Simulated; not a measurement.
**Y2Mn2O7: parallel and opposed starts**

Aim: find out whether Y2Mn2O7 carries moments, and which collinear order costs least.

Main program and level: unnamed code; PBEsol with U = 4 eV on Mn d; plane-wave spin-polarised DFT, collinear, default PAW files, self-consistent single point.

## Step 1: The structure

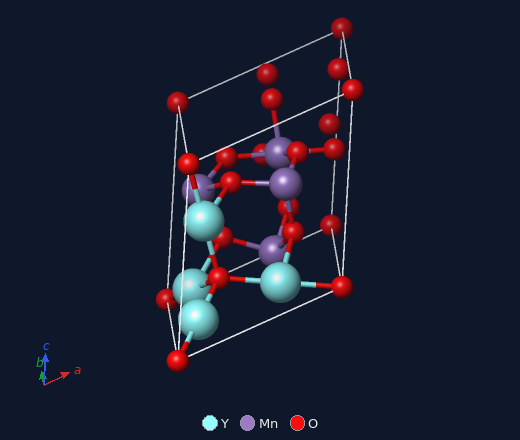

The cell as given, slightly off an axis (yttrium teal, manganese light purple, oxygen red). Bonds to atoms that aren't drawn are left out. Some periodic images of atoms are drawn too.

Structure file:

```cif
data_structure
_symmetry_space_group_name_H-M 'P 1'
_symmetry_Int_Tables_number 1
_cell_length_a 7.0074
_cell_length_b 7.0074
_cell_length_c 7.0074
_cell_angle_alpha 60.000
_cell_angle_beta 60.000
_cell_angle_gamma 60.000
_cell_volume 243.30
loop_
_atom_site_label
_atom_site_type_symbol
_atom_site_fract_x
_atom_site_fract_y
_atom_site_fract_z
_atom_site_occupancy
Y1 Y 0.12500 0.12500 0.12500 1
Y2 Y 0.62500 0.12500 0.12500 1
Y3 Y 0.12500 0.12500 0.62500 1
Y4 Y 0.12500 0.62500 0.12500 1
Mn5 Mn 0.62500 0.62500 0.62500 1
Mn6 Mn 0.12500 0.62500 0.62500 1
Mn7 Mn 0.62500 0.62500 0.12500 1
Mn8 Mn 0.62500 0.12500 0.62500 1
O9 O 0.54712 0.95288 0.95288 1
O10 O 0.70288 0.29712 0.70288 1
O11 O 0.95288 0.54712 0.54712 1
O12 O 0.29712 0.70288 0.29712 1
O13 O 0.95288 0.54712 0.95288 1
O14 O 0.70288 0.70288 0.29712 1
O15 O 0.54712 0.95288 0.54712 1
O16 O 0.29712 0.29712 0.70288 1
O17 O 0.70288 0.29712 0.29712 1
O18 O 0.95288 0.95288 0.54712 1
O19 O 0.29712 0.70288 0.70288 1
O20 O 0.54712 0.54712 0.95288 1
O21 O 0.00000 0.00000 0.00000 1
O22 O 0.25000 0.25000 0.25000 1
```

## Step 2: Run 1 (ferro ++++)

The first start has every moment pointing the same way.

input.yaml

```yaml
crystal:
  lattice:
    - [0.0, 4.95495, 4.95495]
    - [4.95495, 0.0, 4.95495]
    - [4.95495, 4.95495, 0.0]
  atoms:
    - { symbol: "Y", position: [0.125, 0.125, 0.125] }
    - { symbol: "Y", position: [0.625, 0.125, 0.125] }
    - { symbol: "Y", position: [0.125, 0.125, 0.625] }
    - { symbol: "Y", position: [0.125, 0.625, 0.125] }
    - { symbol: Mn, position: [0.625, 0.625, 0.625], spin: 4.5 }
    - { symbol: Mn, position: [0.125, 0.625, 0.625], spin: 4.5 }
    - { symbol: Mn, position: [0.625, 0.625, 0.125], spin: 4.5 }
    - { symbol: Mn, position: [0.625, 0.125, 0.625], spin: 4.5 }
    - { symbol: O, position: [0.54712, 0.95288, 0.95288] }
    - { symbol: O, position: [0.70288, 0.29712, 0.70288] }
    - { symbol: O, position: [0.95288, 0.54712, 0.54712] }
    - { symbol: O, position: [0.29712, 0.70288, 0.29712] }
    - { symbol: O, position: [0.95288, 0.54712, 0.95288] }
    - { symbol: O, position: [0.70288, 0.70288, 0.29712] }
    - { symbol: O, position: [0.54712, 0.95288, 0.54712] }
    - { symbol: O, position: [0.29712, 0.29712, 0.70288] }
    - { symbol: O, position: [0.70288, 0.29712, 0.29712] }
    - { symbol: O, position: [0.95288, 0.95288, 0.54712] }
    - { symbol: O, position: [0.29712, 0.70288, 0.70288] }
    - { symbol: O, position: [0.54712, 0.54712, 0.95288] }
    - { symbol: O, position: [0.0, 0.0, 0.0] }
    - { symbol: O, position: [0.25, 0.25, 0.25] }
magnetization:
  spin_polarized: true
kpoints:
  mp_grid: { grid: [4, 4, 4] }
hamiltonian:
  xc: pbesol
  hubbard: { sites: [{ species: Mn, l: d, u_eff: 4.0 }] }
scf:
  occupations: { method: fermi_dirac, width: 0.05 }
checkpoint:
  write: ground.run
  compress: false
  write_wavefunctions: false
  write_every: 100000
```

Run with:

```sh
dft run input.yaml --threads 32 --pin off --max-ram 143360MiB --backend cuda --events-out ev --progress --plain --runs-dir out
```

Numbers of over 12 decimals in the logs are rounded to 6 here.

The log of the run:

```text
Y: projections on atomic orbitals take those of the free atom [Ar 3d10] 4s2 4p6 4d1 5s2, of charge +0.00 (hamiltonian.pseudopotentials.projection_atoms); the dataset's partial waves leave at most 3.7e-6 of an orbital's norm unspanned inside its sphere
Mn: projections on atomic orbitals take those of the free atom [Ne] 3s2 3p6 3d5 4s2, of charge +0.00 (hamiltonian.pseudopotentials.projection_atoms); the dataset's partial waves leave at most 9.0e-7 of an orbital's norm unspanned inside its sphere
O: projections on atomic orbitals take those of the free atom [He] 2s2 2p4, of charge +0.00 (hamiltonian.pseudopotentials.projection_atoms); the dataset's partial waves leave at most 1.9e-8 of an orbital's norm unspanned inside its sphere
Engine: dft, aarch64-unknown-linux-gnu
Pseudopotentials: kind: paw
Pseudopotential: Y, paw, valence charge 11, recommended cutoff 420 eV (normal), Y.paw
Pseudopotential: Mn, paw, valence charge 15, recommended cutoff 420 eV (normal), Mn.paw
Pseudopotential: O, paw, valence charge 6, recommended cutoff 420 eV (normal), O.paw
Functional definition: PBEsol
  exchange = pbesol_x
  correlation = pbesol_c
device memory: the entry about to start is reckoned to put 14.4 GiB on a device that reports 182.5 GiB free
GPU FFT provider: cuFFT
GPU libraries: cuBLAS 13.8.1, cuFFT 12.4.0, cuSOLVER 12.3.2
GPU matrix products: emulated (plane waves: as basis.precision tells), large ones in fixed point in workspaces of 1.00 GiB
Crystal: 22 atoms, lattice volume = 243.303 Å³
Basis set: ecut = 420 eV, 4693 PW (Γ)
Bands: 125, of which v1, the nominal top of the filled ones, is band 94 counted from 1 (93 counted from 0)
Symmetry: 48 space group operations
Space group: Fd-3m (ITA 227), of the structure as read, at distance tolerance 6.2e-5 Å
Magnetic group: BNS 227.128 (UNI 1630), of the structure as read, at distance tolerance 6.2e-5 Å
k-points: 8 of 64
Non-local potential: Y, projectors of the file, l = 0: 3, l = 1: 2, l = 2: 2, l = 3: 1
Non-local potential: Mn, projectors of the file, l = 0: 3, l = 1: 2, l = 2: 3, l = 3: 1
Non-local potential: O, projectors of the file, l = 0: 2, l = 1: 2, l = 2: 1
PAW form: soft (Blöchl's): semilocal exchange-correlation on the pseudo side does not see the compensation charge
PAW frozen core: Y, regenerated for the run's functional, and the local potential with it (the file was generated under x = pbe(κ = 0.804, μ = 0.219515), c = pbe(β = 0.066725))
PAW frozen core: Mn, regenerated for the run's functional, and the local potential with it (the file was generated under x = pbe(κ = 0.804, μ = 0.219515), c = pbe(β = 0.066725))
PAW frozen core: O, regenerated for the run's functional, and the local potential with it (the file was generated under x = pbe(κ = 0.804, μ = 0.219515), c = pbe(β = 0.066725))
PAW one-centre angular grid: Y, 590 points (default); XC on 64 Gauss nodes
PAW one-centre angular grid: Mn, 590 points (default); XC on 64 Gauss nodes
PAW one-centre angular grid: O, 110 points (default); XC on 64 Gauss nodes
Initial density: superposition of atomic densities (chi_scale 0.1, normalization cell, long waves kept (reshape's long-wave potential 0.04 eV rms))
Starting moments: Σ|m| = 18 μB on 4 of 22 sites
Initial wavefunctions: pseudopotential atomic-orbital guess
GPU buffer pool allocated for 110592 grid points (all kernels)
GPU transforms: local potential and band sums: pruned to the plane-wave sphere, on 45×48×48
Functional: x = pbesol(κ = 0.804, μ = 0.123457), c = pbesol(β = 0.046)
SCF iter   1: F=—  HF=-38518.749054 eV  |F-HF|=—  |Δ(HF+E_count)|=         —  Δρ=6.54e-2 (↑5.79e-2 ↓6.54e-2)  dr2=2.44e1  dr2_m=2.31e0  M=12.331 μB ∫|m|=17.322 μB  β_m=0.30  ethr=3.10e-3  ⟨swp⟩=5.2  Hψ=6505  notcnv=0  defer=44
preconditioner: auto → Kerker (q_TF=auto, 2.614 Å⁻¹)  [metal: Δε(μ)=0.051 eV  Ē_g=13.539 eV  σ=0.050 eV  W_gap=0.24  n_scr=64 (ndim 8)  ℏωp=29.0 eV  f_vac=0.000  D(μ)=4.01/eV (n_scr^D=14)]
spin=Collinear: Kerker preconditioning applied to the charge; magnetization (m = ρ↑ − ρ↓) channel mixes plain (no charge-response kernel on spin).
SCF iter   2: F=—  HF=-38517.435901 eV  |F-HF|=—  |Δ(HF+E_count)|=    1.31e0  Δρ=4.16e-2 (↑4.16e-2 ↓3.42e-2)  dr2=4.64e0  dr2_m=2.31e0  M=12.001 μB ∫|m|=16.744 μB  β_m=0.30  ethr=3.10e-3  ⟨swp⟩=3.0  Hψ=4111  notcnv=0  defer=270
preconditioner: auto → Resta (q_TF=auto, 2.614 Å⁻¹)  ε∞=5.4  [insulator: Δε(μ)=0.369 eV  Ē_g=13.874 eV  σ=0.050 eV  W_gap=0.94  n_scr=64 (ndim 8)  ℏωp=29.0 eV  f_vac=0.000  D(μ)=0.07/eV (n_scr^D=0)  ε∞_Penn≈5.4]
spin=Collinear: Resta preconditioning applied to the charge; magnetization (m = ρ↑ − ρ↓) channel mixes plain (no charge-response kernel on spin).
SCF iter   3: F=—  HF=-38518.455385 eV  |F-HF|=—  |Δ(HF+E_count)|=    1.02e0  Δρ=3.25e-2 (↑3.25e-2 ↓2.56e-2)  dr2=2.60e0  dr2_m=1.39e0  M=12.000 μB ∫|m|=16.421 μB  β_m=0.30  ethr=2.47e-3  ⟨swp⟩=2.0  Hψ=2509  notcnv=0  defer=282
SCF iter   4: F=—  HF=-38518.915750 eV  |F-HF|=—  |Δ(HF+E_count)|=   4.60e-1  Δρ=2.02e-2 (↑1.67e-2 ↓2.02e-2)  dr2=2.23e-1  dr2_m=6.99e-1  M=12.000 μB ∫|m|=16.202 μB  β_m=0.30  ethr=1.38e-3  ⟨swp⟩=3.4  Hψ=4335  notcnv=0  defer=276
SCF iter   5: F=—  HF=-38519.331155 eV  |F-HF|=—  |Δ(HF+E_count)|=   4.15e-1  Δρ=2.02e-2 (↑2.02e-2 ↓1.31e-2)  dr2=2.21e-1  dr2_m=5.84e-1  M=12.000 μB ∫|m|=15.832 μB  β_m=0.30  ethr=1.18e-4  ⟨swp⟩=2.3  Hψ=3469  notcnv=0  defer=272
SCF iter   6: F=—  HF=-38519.580502 eV  |F-HF|=—  |Δ(HF+E_count)|=   2.49e-1  Δρ=1.38e-2 (↑1.38e-2 ↓1.12e-2)  dr2=3.76e-2  dr2_m=3.41e-1  M=12.000 μB ∫|m|=15.656 μB  β_m=0.30  ethr=1.17e-4  ⟨swp⟩=2.5  Hψ=2776  notcnv=0  defer=268
SCF iter   7: F=—  HF=-38519.753003 eV  |F-HF|=—  |Δ(HF+E_count)|=   1.73e-1  Δρ=1.15e-2 (↑7.10e-3 ↓1.15e-2)  dr2=5.88e-2  dr2_m=1.87e-1  M=12.000 μB ∫|m|=15.524 μB  β_m=0.30  ethr=2.00e-5  ⟨swp⟩=2.4  Hψ=3484  notcnv=0  defer=268
SCF iter   8: F=—  HF=-38519.838972 eV  |F-HF|=—  |Δ(HF+E_count)|=   8.60e-2  Δρ=8.57e-3 (↑8.57e-3 ↓8.03e-3)  dr2=9.58e-4  dr2_m=1.53e-1  M=12.000 μB ∫|m|=15.330 μB  β_m=0.30  ethr=2.00e-5  ⟨swp⟩=2.1  Hψ=2981  notcnv=0  defer=268
SCF iter   9: F=—  HF=-38519.904019 eV  |F-HF|=—  |Δ(HF+E_count)|=   6.50e-2  Δρ=7.55e-3 (↑7.55e-3 ↓6.54e-3)  dr2=2.44e-3  dr2_m=1.10e-1  M=12.000 μB ∫|m|=15.187 μB  β_m=0.30  ethr=5.09e-7  ⟨swp⟩=2.4  Hψ=3427  notcnv=0  defer=268
SCF iter  10: F=—  HF=-38519.946619 eV  |F-HF|=—  |Δ(HF+E_count)|=   4.26e-2  Δρ=6.05e-3 (↑6.05e-3 ↓5.71e-3)  dr2=2.73e-4  dr2_m=7.71e-2  M=12.000 μB ∫|m|=15.068 μB  β_m=0.30  ethr=5.09e-7  ⟨swp⟩=2.5  Hψ=3614  notcnv=0  defer=267
Mixer restart at iter 10: flushing history
spin-set hold released at iteration 10 (site moments contracting): the magnetisation degrees of freedom join the quasi-Newton model from the next iteration; the mixer history was flushed
SCF iter  11: F=—  HF=-38519.975673 eV  |F-HF|=—  |Δ(HF+E_count)|=   2.91e-2  Δρ=5.47e-3 (↑5.47e-3 ↓4.71e-3)  dr2=1.31e-3  dr2_m=5.77e-2  M=12.000 μB ∫|m|=14.960 μB  β_m=0.39  ethr=1.45e-7  ⟨swp⟩=2.4  Hψ=3422  notcnv=0  defer=267
SCF iter  12: F=—  HF=-38520.035504 eV  |F-HF|=—  |Δ(HF+E_count)|=   5.98e-2  Δρ=3.24e-3 (↑8.93e-4 ↓3.24e-3)  dr2=1.26e-2  dr2_m=9.21e-3  M=12.000 μB ∫|m|=14.605 μB  β_m=0.49  ethr=1.45e-7  ⟨swp⟩=3.4  Hψ=4441  notcnv=0  defer=272
SCF iter  13: F=—  HF=-38520.045071 eV  |F-HF|=—  |Δ(HF+E_count)|=   9.57e-3  Δρ=1.05e-3 (↑1.05e-3 ↓9.28e-4)  dr2=1.44e-4  dr2_m=2.13e-3  M=12.000 μB ∫|m|=14.356 μB  β_m=0.75  ethr=1.45e-7  ⟨swp⟩=2.9  Hψ=3975  notcnv=0  defer=270
SCF iter  14: F=—  HF=-38520.046512 eV  |F-HF|=—  |Δ(HF+E_count)|=   1.44e-3  Δρ=3.78e-4 (↑1.88e-4 ↓3.78e-4)  dr2=2.92e-4  dr2_m=1.33e-4  M=12.000 μB ∫|m|=14.293 μB  β_m=0.87  ethr=7.67e-8  ⟨swp⟩=2.5  Hψ=3331  notcnv=0  defer=270
SCF iter  15: F=—  HF=-38520.046561 eV  |F-HF|=—  |Δ(HF+E_count)|=   4.82e-5  Δρ=7.34e-5 (↑7.34e-5 ↓2.35e-5)  dr2=1.28e-5  dr2_m=2.83e-6  M=12.000 μB ∫|m|=14.274 μB  β_m=0.79  ethr=7.67e-8  ⟨swp⟩=2.1  Hψ=2704  notcnv=0  defer=270
SCF iter  16: F=—  HF=-38520.046557 eV  |F-HF|=—  |Δ(HF+E_count)|=   3.04e-6  Δρ=2.09e-5 (↑1.84e-5 ↓2.09e-5)  dr2=1.40e-6  dr2_m=3.35e-7  M=12.000 μB ∫|m|=14.275 μB  β_m=0.88  ethr=6.80e-9  ⟨swp⟩=2.0  Hψ=3261  notcnv=0  defer=277
SCF iter  17: F=—  HF=-38520.046558 eV  |F-HF|=—  |Δ(HF+E_count)|=   5.01e-7  Δρ=1.63e-5 (↑1.63e-5 ↓8.53e-6)  dr2=1.14e-6  dr2_m=6.37e-8  M=12.000 μB ∫|m|=14.274 μB  β_m=0.87  ethr=7.47e-10  ⟨swp⟩=2.0  Hψ=2749  notcnv=0  defer=277
SCF iter  18: F=-38520.046558 eV  HF=-38520.046558 eV  |F-HF|=8.19e-8  |Δ(HF+E_count)|=   1.31e-7  Δρ=4.54e-6 (↑4.54e-6 ↓2.97e-6)  dr2=9.83e-8  dr2_m=3.65e-9  M=12.000 μB ∫|m|=14.274 μB  ethr=5.32e-11  ⟨swp⟩=1.3  Hψ=4598  notcnv=0
SCF 1 converged in 18 iterations: F = -38520.046558 eV  dr2 = 9.83e-8
  greatest PAW one-centre occupation: 1.000 electrons in one spin orbital (limit 2), on the Mn atom at site 4 (counted from 0), in its partial waves of l = 0
SCF converged after 18 iterations
Magnetization: 12.0000 μB (100.0000 up, 88.0000 down)
Absolute magnetization: 14.3107 μB (∫|ρ↑−ρ↓|, with the PAW one-centre terms)
Spin contamination: 0.5207 ħ² per cell (⟨S²⟩ above its minimum at these occupations)
Per-site moments (μB) at R_I (Å): [(0.00858458, 0.885042), (0.00858458, 0.885042), (0.00858458, 0.885042), (0.00858458, 0.885042), (2.766899, 0.789654), (2.766899, 0.789654), (2.766899, 0.789654), (2.766899, 0.789654), (-0.072764, 0.789654), (-0.072764, 0.789654), (-0.072764, 0.789654), (-0.072764, 0.789654), (-0.072764, 0.789654), (-0.072764, 0.789654), (-0.072764, 0.789654), (-0.072764, 0.789654), (-0.072764, 0.789654), (-0.072764, 0.789654), (-0.072764, 0.789654), (-0.072764, 0.789654), (-0.00532865, 0.885042), (-0.00532865, 0.885042)]
Free energy (F): -38520.046558 eV
Harris-Foulkes:  -38520.046558 eV  (|F-HF|=8.19e-8)
Internal energy: -38520.046557 eV  (E = F + TS)
E sigma→0 (E₀):  -38520.046557 eV
Entropy (-TS):   -0.000001 eV (-0.000 meV/atom)
Fermi energy:    10.638009 eV
--- Per-component energies (eV) ---
  E_band       = -1436.534100
  E_kinetic    = 4871.758947
  E_local      = -15704.281783  (includes V_loc(G=0)·N_el)
  E_nonlocal   = 1832.992499
  E_hartree    = 6069.899540
  E_xc         = -2166.279741
  E_vxc        = -2692.726977  (∫ρ·V_xc dr)
  E_hubbard    = 9.742978  (on-site DFT+U / exact-exchange correction)
  E_vhub       = -20.411767  (the Hubbard potential's part of the band-sum identity)
  E_paw        = -18284.475739  (= ΣΔE_a)
  E_vpaw       = -1863.695596  (= ΣTr[D̂ρ^β])
  E_aug_tail   = 0.034324  (compensation charges beyond the density's cutoff)
  E_ewald      = -15151.205305
  E_core_change = 1.767723  (= ΣΔE_core)
  E_smearing   = -0.000001  (= −TS)
  E_closure    = -0.000000  (closes the sum)
  Σ components = -38520.046558   (vs F -38520.046558, Δ=0.00e0)
Occupation matrices written to <dir>
```

Run time: 2.3 s. Hardware: 1 × NVIDIA GB200 with 32 threads of Arm Neoverse V2, shared host; peak memory 1.3 GiB.

Reading the cycles: dr2 is the Hartree energy of the density residual (eV), the measure of convergence; HF is the Harris–Foulkes estimate of the energy, which meets the free energy F at convergence.

Site moment by atom:

| atom | site moment (μB) |
| --- | --- |
| Y1 | 0.01 |
| Y2 | 0.01 |
| Y3 | 0.01 |
| Y4 | 0.01 |
| Mn5 | 2.77 |
| Mn6 | 2.77 |
| Mn7 | 2.77 |
| Mn8 | 2.77 |
| O9 | -0.07 |
| O10 | -0.07 |
| O11 | -0.07 |
| O12 | -0.07 |
| O13 | -0.07 |
| O14 | -0.07 |
| O15 | -0.07 |
| O16 | -0.07 |
| O17 | -0.07 |
| O18 | -0.07 |
| O19 | -0.07 |
| O20 | -0.07 |
| O21 | -0.01 |
| O22 | -0.01 |

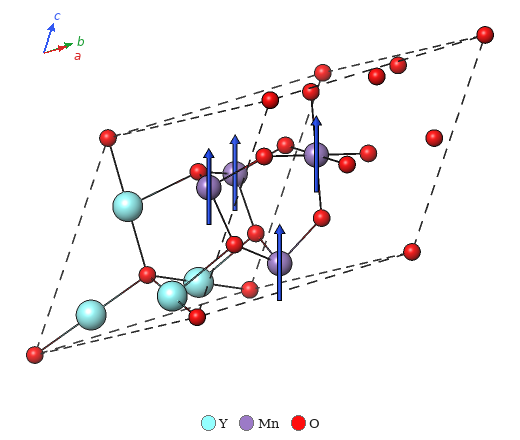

Site moment as arrows, the longest 2.77 μB. Up and down stand for the sign. Arrows give size and sign along the axis of quantisation, drawn up and down the page. Bonds to atoms that aren't drawn are left out. Some periodic images of atoms are drawn too.

The run ends ferromagnetic, with moments up to 2.77 μB.

[end of part 1 of 2]

[Logs and program files are shortened in this print: banners, set-up blocks, solver, clock and traceback lines can be left out without a mark of their own.]

[Logs are printed without paths, hosts, clocks, repeated set-up lines and the standing remarks that a program may print on its own settings, such as how far it seeks lower states.]

[Hosts, paths, dates, database ids (printed as entryN), source tags and the programs' standing remarks are cut or masked in the printed files.]

[Where a cell is said to come from a database of computed structures, the database is the Materials Project.]
